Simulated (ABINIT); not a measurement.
## Dielectric calculation of MoTe2 (part 1 of 4)

The run: dielectric calculation of MoTe2 (P6₃/mmc, 6 atoms in the cell). Method and program: Kohn-Sham DFT of a periodic cell, LDA, PseudoDojo NC SR LDA v0.4.1 standard, no spin polarisation (ABINIT 10.8.3).

The structure derives from an entry of the Crystallography Open Database.

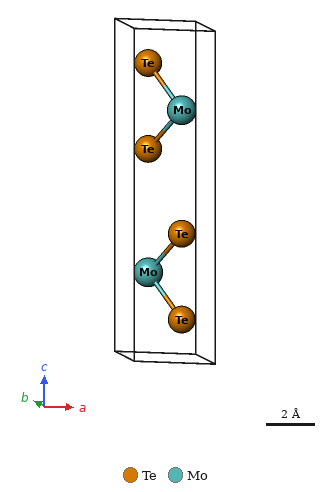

The structure (ball-and-stick view of the cell of the calculation, seen slightly off an axis). An atom can appear more than once, as a periodic image.

## The input
```
ndtset 3

pp_dirpath "./"
pseudos "Te.upf, Mo.upf"

acell 3.5182 3.5182 13.9736 Angstrom
rprim
     1.0000000000     0.0000000000     0.0000000000
    -0.5000000000     0.8660254038     0.0000000000
     0.0000000000     0.0000000000     1.0000000000
ntypat 2
znucl 52 42
natom 6
typat 1 1 1 1 2 2
xred
            2/3            1/3   0.3790000000
            1/3            2/3   0.8790000000
            2/3            1/3   0.1210000000
            1/3            2/3   0.6210000000
            2/3            1/3            3/4
            1/3            2/3            1/4

ecut 35.0

ngkpt 6 6 2
nshiftk 1
shiftk 0.0 0.0 0.5

ixc 7

nband 46
occopt 1

nstep 80
diemac 6.0

prteig 0
prtebands 0
prtwf 0
prtden 0
prtpot 0

kptopt1 1
tolvrs1 1.0e-15
prtwf1 1

iscf2 -3
rfelfd2 2
rfdir2 1 1 1
getwfk2 1
kptopt2 2
nqpt2 1
qpt2 0.0 0.0 0.0
tolwfr2 1.0e-18
prtwf2 1

rfelfd3 3
rfdir3 1 1 1
getwfk3 1
getddk3 2
kptopt3 2
nqpt3 1
qpt3 0.0 0.0 0.0
tolvrs3 1.0e-9
```

## File mrgddb.in
```
merged_DDB
Te2Mo
2
runo_DS1_DDB
runo_DS3_DDB
```

## File anaddb.abi
```
ddb_filepath "merged_DDB"
output_file "anaddb.abo"
outdata_prefix "ana"
asr 2
chneut 1
dipdip 1
dieflag 2
enunit 0
```

Run on 4 threads of Arm Neoverse V2, 24 GiB of memory available, shared host.

Launched with:
```bash
mpirun --bind-to none -np 4 abinit run.abi > log 2>&1
mrgddb < mrgddb.in > mrgddb.log 2>&1
anaddb anaddb.abi > anaddb.log 2>&1
```

## Log
```
.Version 10.8.3 of ABINIT
 DATASET    1 : space group P6_3/m m c (#194); Bravais hP (primitive hexag.)
================================================================================
 Values of the parameters that define the memory need for DATASET  1.
     intxc =       0    ionmov =       0      iscf =       7    lmnmax =       6
     lnmax =       6     mgfft =     144  mpssoang =       3    mqgrid =    7033
     natom =       6  nloc_mem =       1    nspden =       1   nspinor =       1
    nsppol =       1      nsym =      24    n1xccc =    2501    ntypat =       2
    occopt =       1   xclevel =       1
       mpw =       10017          nfft =      186624          nkpt =           7
================================================================================
================================================================================

 DATASET    2 : space group P6_3/m m c (#194); Bravais hP (primitive hexag.)
================================================================================
 Values of the parameters that define the memory need for DATASET  2 (RF).
     intxc =       0      iscf =      -3    lmnmax =       6     lnmax =       6
     mgfft =     144  mpssoang =       3    mqgrid =    7033     natom =       6
  nloc_mem =       1    nspden =       1   nspinor =       1    nsppol =       1
      nsym =      24    n1xccc =    2501    ntypat =       2    occopt =       1
   xclevel =       1
      nfft =      186624          nkpt =          36
================================================================================
================================================================================

 DATASET    3 : space group P6_3/m m c (#194); Bravais hP (primitive hexag.)
================================================================================
 Values of the parameters that define the memory need for DATASET  3 (RF).
     intxc =       0      iscf =       7    lmnmax =       6     lnmax =       6
     mgfft =     144  mpssoang =       3    mqgrid =    7033     natom =       6
  nloc_mem =       1    nspden =       1   nspinor =       1    nsppol =       1
      nsym =      24    n1xccc =    2501    ntypat =       2    occopt =       1
   xclevel =       1
      nfft =      186624          nkpt =          36
================================================================================
================================================================================

--------------------------------------------------------------------------------
------------- Echo of variables that govern the present computation ------------
--------------------------------------------------------------------------------
 -outvars: echo values of preprocessed input variables --------
            acell      6.6484344562E+00  6.6484344562E+00  2.6406276993E+01 Bohr
              amu      1.27600000E+02  9.59400000E+01
           diemac      6.00000000E+00
             ecut      3.50000000E+01 Hartree
           getddk1          0
           getddk2          0
           getddk3          2
           getwfk1          0
           getwfk2          1
           getwfk3          1
             iscf1          7
             iscf2         -3
             iscf3          7
              ixc           7
           jdtset        1    2    3
           kptopt1          1
           kptopt2          2
           kptopt3          2
         kptrlatt        6    0    0      0    6    0      0    0    2
          kptrlen      3.98906067E+01
            natom           6
            nband1         46
            nband2         46
            nband3         46
           ndtset           3
            ngfft          36      36     144
             nkpt1          7
             nkpt2         36
             nkpt3         36
             nqpt1          0
             nqpt2          1
             nqpt3          1
            nstep          80
             nsym          24
           ntypat           2
        optdriver1          0
        optdriver2          1
        optdriver3          1
           prtden           0
        prtebands           0
           prteig           0
            prtwf1          1
            prtwf2          1
            prtwf3          0
           rfelfd1          0
           rfelfd2          2
           rfelfd3          3
            rprim      1.0000000000E+00  0.0000000000E+00  0.0000000000E+00
                      -5.0000000000E-01  8.6602540380E-01  0.0000000000E+00
                       0.0000000000E+00  0.0000000000E+00  1.0000000000E+00
           shiftk      0.00000000E+00  0.00000000E+00  5.00000000E-01
          spgroup         194
           tolvrs1     1.00000000E-15
           tolvrs2     0.00000000E+00
           tolvrs3     1.00000000E-09
           tolwfr1     0.00000000E+00
           tolwfr2     1.00000000E-18
           tolwfr3     0.00000000E+00
            typat      1  1  1  1  2  2
           xangst      1.7591000000E+00  1.0156168585E+00  5.2959944000E+00
                       5.1865591741E-17  2.0312337171E+00  1.2282794400E+01
                       1.7591000000E+00  1.0156168585E+00  1.6908056000E+00
                       5.1865591741E-17  2.0312337171E+00  8.6776056000E+00
                       1.7591000000E+00  1.0156168585E+00  1.0480200000E+01
                       5.1865591741E-17  2.0312337171E+00  3.4934000000E+00
            xcart      3.3242172281E+00  1.9192377115E+00  1.0007978980E+01
                       9.8011763748E-17  3.8384754230E+00  2.3211117477E+01
                       3.3242172281E+00  1.9192377115E+00  3.1951595162E+00
                       9.8011763748E-17  3.8384754230E+00  1.6398298013E+01
                       3.3242172281E+00  1.9192377115E+00  1.9804707745E+01
                       9.8011763748E-17  3.8384754230E+00  6.6015692482E+00
             xred      6.6666666667E-01  3.3333333333E-01  3.7900000000E-01
                       3.3333333333E-01  6.6666666667E-01  8.7900000000E-01
                       6.6666666667E-01  3.3333333333E-01  1.2100000000E-01
                       3.3333333333E-01  6.6666666667E-01  6.2100000000E-01
                       6.6666666667E-01  3.3333333333E-01  7.5000000000E-01
                       3.3333333333E-01  6.6666666667E-01  2.5000000000E-01
            znucl       52.00000   42.00000

================================================================================

 chkinp: Checking input parameters for consistency, jdtset=   1.

 chkinp: Checking input parameters for consistency, jdtset=   2.

 chkinp: Checking input parameters for consistency, jdtset=   3.

================================================================================
== DATASET  1 ==================================================================

--- !DatasetInfo
iteration_state: {dtset: 1, }
dimensions: {natom: 6, nkpt: 7, mband: 46, nsppol: 1, nspinor: 1, nspden: 1, mpw: 10017, }
cutoff_energies: {ecut:  35.0, pawecutdg:  -1.0, }
electrons: {nelect:   9.20000000E+01, charge:   0.00000000E+00, occopt:   1.00000000E+00, tsmear:   1.00000000E-02, }
meta: {optdriver: 0, ionmov: 0, optcell: 0, iscf: 7, paral_kgb: 0, }
...

 Exchange-correlation functional for the present dataset will be:
  LDA: Perdew-Wang 92 LSD fit to Ceperley-Alder data - ixc=7
  J.P.Perdew and Y.Wang, PRB 45, 13244 (1992)

 Real(R)+Recip(G) space primitive vectors, cartesian coordinates (Bohr,Bohr^-1):
 R(1)=  6.6484345  0.0000000  0.0000000  G(1)=  0.1504113  0.0868400  0.0000000
 R(2)= -3.3242172  5.7577131  0.0000000  G(2)=  0.0000000  0.1736801  0.0000000
 R(3)=  0.0000000  0.0000000 26.4062770  G(3)=  0.0000000  0.0000000  0.0378698
 Unit cell volume ucvol=  1.0108264E+03 bohr^3
 Angles (23,13,12)=  9.00000000E+01  9.00000000E+01  1.20000000E+02 degrees

 getcut: wavevector=  0.0000  0.0000  0.0000  ngfft=  36  36 144
         ecut(hartree)=     35.000   => boxcut(ratio)=   2.03322

--- Pseudopotential description ------------------------------------------------
- pspini: atom type   1  psp file is ./Te.upf
  52.00000  16.00000  180309                  znucl, zion, pspdat
12 -1012 2 -1 1278                            pspcod,pspxc,lmax,lloc,mmax
     nproj     2     2     2

- pspini: atom type   2  psp file is ./Mo.upf
  42.00000  14.00000  180309                  znucl, zion, pspdat
12 -1012 2 -1 1602                            pspcod,pspxc,lmax,lloc,mmax
     nproj     2     2     2

   1.62257450E+04                                ecore*ucvol(ha*bohr**3)
--------------------------------------------------------------------------------

================================================================================

--- !BeginCycle
iteration_state: {dtset: 1, }
solver: {iscf: 7, nstep: 80, nline: 4, wfoptalg: 0, }
tolerances: {tolvrs: 1.00E-15, }
...

     iter   Etot(hartree)      deltaE(h)  residm     vres2
 ETOT  1  -557.19246608784    -5.572E+02 8.659E-01 5.104E+03
 ETOT  2  -552.21813479432     4.974E+00 4.648E-02 8.920E+04
 ETOT  3  -558.70777247944    -6.490E+00 2.607E-02 6.915E+03
 ETOT  4  -559.26361918013    -5.558E-01 5.563E-02 6.749E+02
 ETOT  5  -559.30427603909    -4.066E-02 3.350E-03 2.898E+02
 ETOT  6  -559.32289791994    -1.862E-02 9.551E-04 3.400E+01
 ETOT  7  -559.32412914832    -1.231E-03 1.845E-04 3.280E+01
 ETOT  8  -559.32641115499    -2.282E-03 4.128E-05 9.421E-01
 ETOT  9  -559.32637248313     3.867E-05 3.136E-05 2.883E+00
 ETOT 10  -559.32658061951    -2.081E-04 6.838E-06 2.633E-03
 ETOT 11  -559.32658606055    -5.441E-06 5.769E-06 8.129E-03
 ETOT 12  -559.32658832581    -2.265E-06 1.146E-06 9.957E-04
 ETOT 13  -559.32658901317    -6.874E-07 1.022E-06 9.177E-06
 ETOT 14  -559.32658923606    -2.229E-07 2.031E-07 1.600E-04
 ETOT 15  -559.32658933603    -9.997E-08 1.804E-07 1.143E-05
 ETOT 16  -559.32658937197    -3.594E-08 3.627E-08 1.023E-05
 ETOT 17  -559.32658938711    -1.513E-08 3.214E-08 3.107E-06
 ETOT 18  -559.32658939310    -5.995E-09 6.483E-09 3.712E-06
 ETOT 19  -559.32658939586    -2.759E-09 6.211E-09 5.463E-09
 ETOT 20  -559.32658939694    -1.081E-09 1.165E-09 3.469E-08
 ETOT 21  -559.32658939739    -4.495E-10 1.271E-09 2.912E-08
 ETOT 22  -559.32658939761    -2.167E-10 2.097E-10 3.901E-08
 ETOT 23  -559.32658939770    -9.311E-11 2.606E-10 1.300E-08
 ETOT 24  -559.32658939773    -2.967E-11 4.046E-11 7.295E-09
 ETOT 25  -559.32658939773    -4.661E-12 5.363E-11 2.326E-09
 ETOT 26  -559.32658939773     9.095E-13 8.372E-12 2.304E-09
 ETOT 27  -559.32658939775    -1.273E-11 1.107E-11 1.063E-09
 ETOT 28  -559.32658939775    -3.752E-12 1.742E-12 1.649E-10
 ETOT 29  -559.32658939774     1.239E-11 2.292E-12 2.674E-11
 ETOT 30  -559.32658939775    -1.717E-11 3.631E-13 9.964E-12
 ETOT 31  -559.32658939775     6.708E-12 4.757E-13 1.777E-13
 ETOT 32  -559.32658939774     3.638E-12 7.594E-14 1.232E-12
 ETOT 33  -559.32658939775    -8.072E-12 9.949E-14 3.299E-13
 ETOT 34  -559.32658939776    -5.230E-12 1.588E-14 5.487E-13
 ETOT 35  -559.32658939776     4.547E-13 2.091E-14 6.173E-13
 ETOT 36  -559.32658939774     1.933E-11 3.302E-15 1.034E-12
 ETOT 37  -559.32658939777    -3.320E-11 4.383E-15 1.375E-12
 ETOT 38  -559.32658939774     2.763E-11 6.850E-16 1.766E-12
 ETOT 39  -559.32658939776    -1.376E-11 9.095E-16 2.241E-12
 ETOT 40  -559.32658939775     7.276E-12 1.429E-16 2.166E-12
 ETOT 41  -559.32658939776    -6.708E-12 1.565E-16 4.490E-14
 ETOT 42  -559.32658939776    -3.752E-12 4.251E-17 7.491E-13
 ETOT 43  -559.32658939775     1.148E-11 3.396E-17 6.523E-13
 ETOT 44  -559.32658939775     0.000E+00 9.008E-18 2.252E-14
 ETOT 45  -559.32658939774     4.320E-12 1.046E-17 7.354E-15
 ETOT 46  -559.32658939774     1.933E-12 1.844E-18 5.805E-15
 ETOT 47  -559.32658939775    -6.366E-12 2.312E-18 9.586E-15
 ETOT 48  -559.32658939774     1.182E-11 3.847E-19 1.099E-14
 ETOT 49  -559.32658939776    -1.887E-11 4.999E-19 1.361E-14
 ETOT 50  -559.32658939777    -1.444E-11 8.417E-20 2.997E-15
 ETOT 51  -559.32658939775     1.637E-11 1.050E-19 1.722E-16

 At SCF step   51       vres2   =  1.72E-16 < tolvrs=  1.00E-15 =>converged.

 Cartesian components of stress tensor (hartree/bohr^3)
  sigma(1 1)=  1.02133403E-04  sigma(3 2)=  0.00000000E+00
  sigma(2 2)=  1.02133402E-04  sigma(3 1)=  0.00000000E+00
  sigma(3 3)=  1.00334995E-04  sigma(2 1)=  0.00000000E+00

--- !ResultsGS
iteration_state: {dtset: 1, }
comment   : Summary of ground state results
lattice_vectors:
- [  6.6484345,   0.0000000,   0.0000000, ]
- [ -3.3242172,   5.7577131,   0.0000000, ]
- [  0.0000000,   0.0000000,  26.4062770, ]
lattice_lengths: [   6.64843,    6.64843,   26.40628, ]
lattice_angles: [ 90.000,  90.000, 120.000, ] # degrees, (23, 13, 12)
lattice_volume:   1.0108264E+03
convergence: {deltae:  1.637E-11, res2:  1.722E-16, residm:  1.050E-19, diffor: null, }
etotal    :  -5.59326589E+02
entropy   :   0.00000000E+00
fermie    :   2.83816865E-01
cartesian_stress_tensor: # hartree/bohr^3
- [  1.02133403E-04,   0.00000000E+00,   0.00000000E+00, ]
- [  0.00000000E+00,   1.02133402E-04,   0.00000000E+00, ]
- [  0.00000000E+00,   0.00000000E+00,   1.00334995E-04, ]
pressure_GPa:  -2.9872E+00
xred      :
- [  6.6667E-01,   3.3333E-01,   3.7900E-01, Te]
- [  3.3333E-01,   6.6667E-01,   8.7900E-01, Te]
- [  6.6667E-01,   3.3333E-01,   1.2100E-01, Te]
- [  3.3333E-01,   6.6667E-01,   6.2100E-01, Te]
- [  6.6667E-01,   3.3333E-01,   7.5000E-01, Mo]
- [  3.3333E-01,   6.6667E-01,   2.5000E-01, Mo]
cartesian_forces: # hartree/bohr
- [ -8.10008805E-29,  -5.45601935E-28,  -4.44738556E-03, ]
- [  8.10008805E-29,   2.96183908E-28,  -4.44738556E-03, ]
- [ -2.43002641E-28,  -2.65006654E-28,   4.44738556E-03, ]
- [ -2.43002641E-28,   1.09120387E-28,   4.44738556E-03, ]
- [  2.43002641E-28,   2.02652147E-28,   1.44560290E-19, ]
- [  2.43002641E-28,   2.02652147E-28,   1.44560290E-19, ]
force_length_stats: {min:   1.44560290E-19, max:   4.44738556E-03, mean:   2.96492371E-03, }
...

 Integrated electronic density in atomic spheres:
 ------------------------------------------------
 Atom  Sphere_radius  Integrated_density
    1        2.00000         11.97333911
    2        2.00000         11.97333911
    3        2.00000         11.97333911
    4        2.00000         11.97333911
    5        2.00000         10.54336357
    6        2.00000         10.54336357
================================================================================

 ----iterations are completed or convergence reached----

 Mean square residual over all n,k,spin=   42.621E-23; max=  10.498E-20
 reduced coordinates (array xred) for    6 atoms
       0.666666666667      0.333333333333      0.379000000000
       0.333333333333      0.666666666667      0.879000000000
       0.666666666667      0.333333333333      0.121000000000
       0.333333333333      0.666666666667      0.621000000000
       0.666666666667      0.333333333333      0.750000000000
       0.333333333333      0.666666666667      0.250000000000
 rms dE/dt=  5.5361E-02; max dE/dt=  1.1744E-01; dE/dt below (all hartree)
    1       0.000000000000      0.000000000000      0.117438895049
    2      -0.000000000000     -0.000000000000      0.117438895049
    3       0.000000000000      0.000000000000     -0.117438895049
    4       0.000000000000     -0.000000000000     -0.117438895049
    5      -0.000000000000      0.000000000000      0.000000000000
    6      -0.000000000000      0.000000000000      0.000000000000

 cartesian coordinates (angstrom) at end:
    1      1.75910000000000     1.01561685854972     5.29599440000000
    2      0.00000000000000     2.03123371709944    12.28279440000000
    3      1.75910000000000     1.01561685854972     1.69080560000000
    4      0.00000000000000     2.03123371709944     8.67760560000000
    5      1.75910000000000     1.01561685854972    10.48020000000000
    6      0.00000000000000     2.03123371709944     3.49340000000000
```

The ABINIT run behind this (6 atoms in its input) took 40 min of wall time on 4 MPI ranks of Arm Neoverse V2. The machine was shared with other jobs.
